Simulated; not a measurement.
# Cu vacancy in AlCuCl₄: how the atoms around it move

A Cu vacancy in AlCuCl₄, a crystal with space group P4̄2c: charge state +1, in a supercell of 47 atoms whose total spin moment was set to 2 μB. The atoms were relaxed with PBEsol.

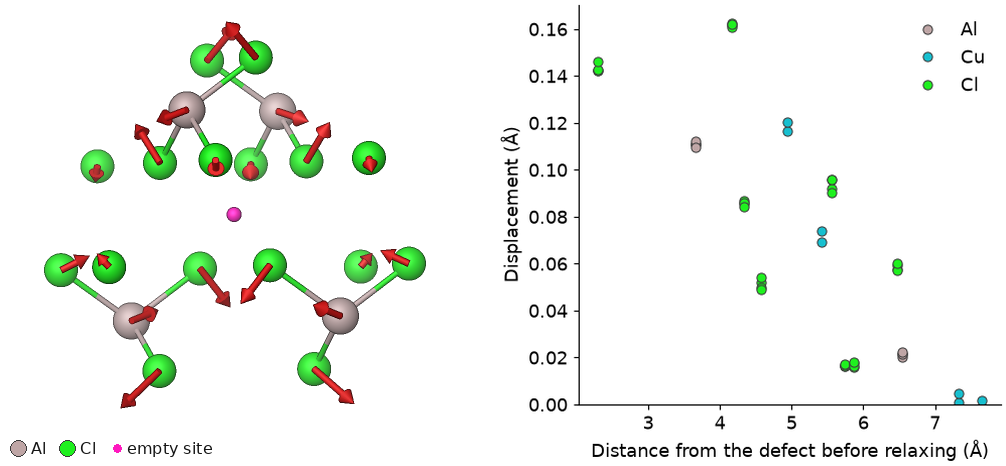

Left: the surroundings of the defect before relaxing, with arrows 9 times as long as the displacements. Right: how far each atom moves.

The nearest neighbours of the empty site are four Cl. Their distance from it grows from 2.29 to 2.37 Å on average. Most of their motion is sideways. The largest displacement is 0.16 Å; beyond 5.4 Å, half the shortest distance between a defect and its periodic image, no atom moves by more than 0.10 Å.

Measured cost: 3.9 min on 4 threads of Arm Neoverse V2, shared host (relaxation of atoms, PBEsol, spin-polarised, Al8Cu7Cl32, 47 atoms, charge +1, k-mesh 1×1×1, cutoff 420 eV).
